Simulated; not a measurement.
# Density of states and valence spectrum of NaYS₂

NaYS₂, trigonal, space group R3̄m (No. 166); a = 3.960 Å and c = 19.867 Å. An LDA calculation by the program (a plane-wave cutoff of 420 eV and 8 × 8 × 8 k-points); the density of states was taken on 10 × 10 × 10 k-points. Each shell's density of states is weighted with its atomic cross section and its angular factor (unpolarised light, analyser at 90°) and broadened (Gaussian of 0.2 eV, Lorentzian of 0.2 eV growing by 0.05 eV per eV of depth).

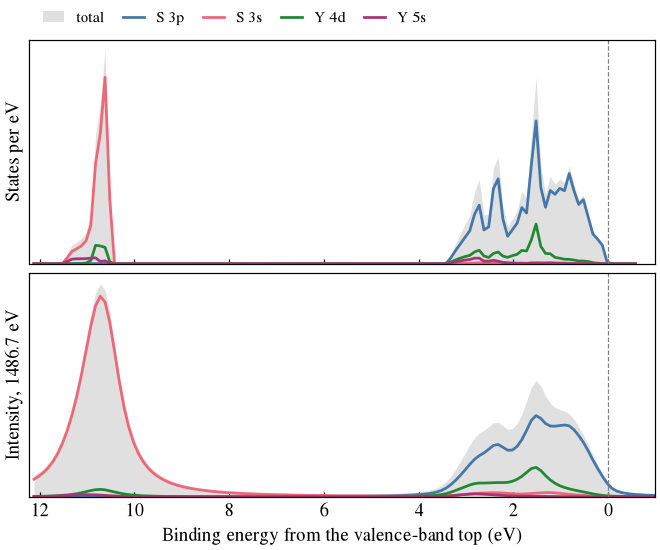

Of the filled states in the plot 21 % are S 3s, but they give 53 % of the intensity that these states yield at 1486.7 eV, since their cross section per electron is the larger one. In the plot the spectrum peaks at 1.5 eV (S 3p, 70 %), 2.3 eV (S 3p, 70 %) and 10.7 eV (S 3s, 94 %). Another strong line lies outside the plot: Y 4p at 21.3 eV.

Kohn–Sham levels stand in for ionisation energies here, which is an approximation.

Run time: 15 s on 4 threads of AMD EPYC 7571, shared host (SCF, states at listed k-points, bands and DOS, LDA, NaYS2, 4 atoms, k-mesh 8×8×8, cutoff 420 eV, dense mesh 10×10×10).
